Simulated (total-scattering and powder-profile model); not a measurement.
# Peak widths in the powder pattern of VClO: size and strain

VClO in the orthorhombic space group Pmmn; a = 3.300 Å, b = 3.780 Å and c = 7.910 Å. The lines were simulated for Cu Kα₁ and Kα₂ radiation with everything equal but the crystallites: large ones, ones of 30 nm and 20 nm, and ones with a microstrain of 0.2 %. The left panel shows the shape that the simulation gives one line, without its neighbours; the right one shows the widths of all lines. All widths are those of the Kα₁ line alone; the Kα₂ line beside it widens the peak that is measured.

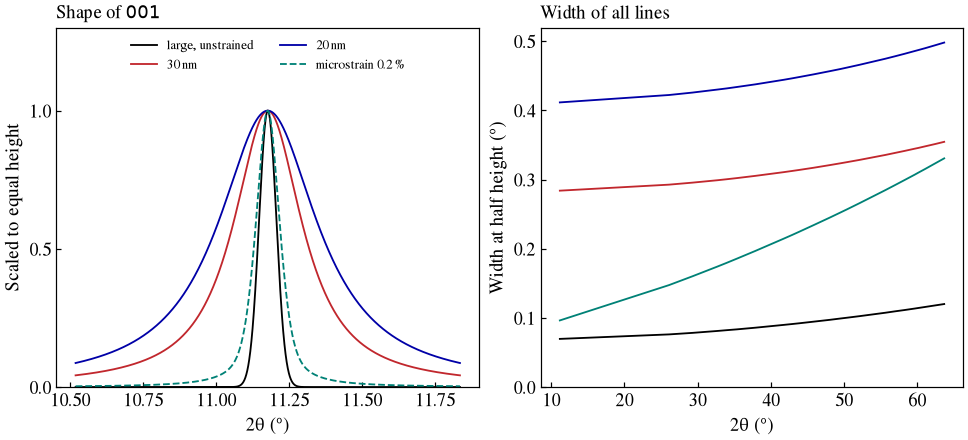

(001) at 11.2° is 0.070° wide for large, unstrained crystallites, which is the instrument's share, and 0.411° for crystallites of 20 nm. Scherrer's formula D = 0.9λ/(β cos θ), with the difference of 0.342° as β, gives 23 nm against the 20 nm put in; the two widths don't simply add, since the instrument's part is Gaussian and that of the size Lorentzian. Microstrain, a spread of the lattice constants, broadens lines by 4ε tan θ and so acts most at high angles (0.096° to 0.331° wide over this range at 0.2 %), while the size broadens them by 1/cos θ, nearly evenly at low angles. That difference tells the two apart.
